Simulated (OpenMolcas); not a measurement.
# How basis sets differ on C3H6O (oxetane)

The species is C3H6O (10 atoms), meant as a singlet with charge 0. SMILES: `C1COC1`. The shape is that of a PBE0-D4/def2-TZVP optimisation.

Quantity: the dipole moment, in D. The values are calculated.

**What was measured.** NIST CCCBDB gives the dipole moment of the gas as 1.94 D.

| level | kind | program | value (D) | computed − measured | CPU time |
| --- | --- | --- | --- | --- | --- |
| KT2/def2-SVP | GGA | OpenMolcas | 1.82 | -0.12 | 9.3 s |
| KT2/def2-SVPD | GGA | OpenMolcas | 1.88 | -0.06 | 29 s |
| KT2/def2-TZVP (RICD fitting) | GGA | OpenMolcas | 1.79 | -0.15 | 19 s |
| KT2/def2-TZVPD (RICD fitting) | GGA | OpenMolcas | 1.81 | -0.13 | 33 s |

Nearest: KT2/def2-SVPD (-0.06 D); farthest: KT2/def2-TZVP (RICD fitting) (-0.15 D). The measured dipole is a vibrational average, so differences of a few hundredths of a debye mean little. CPU times are rough (shared hosts): they show what a rung costs within a factor of a few.

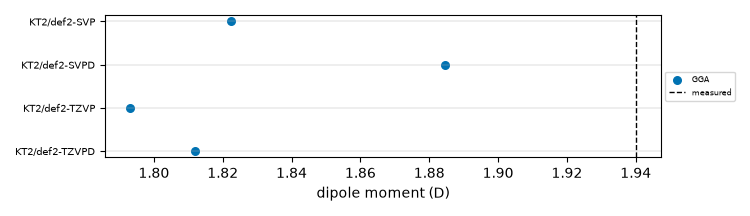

The values of the table, level by level.

Hardware used for the timed runs behind this: one thread of Arm Neoverse V2. The machines were shared with other jobs.
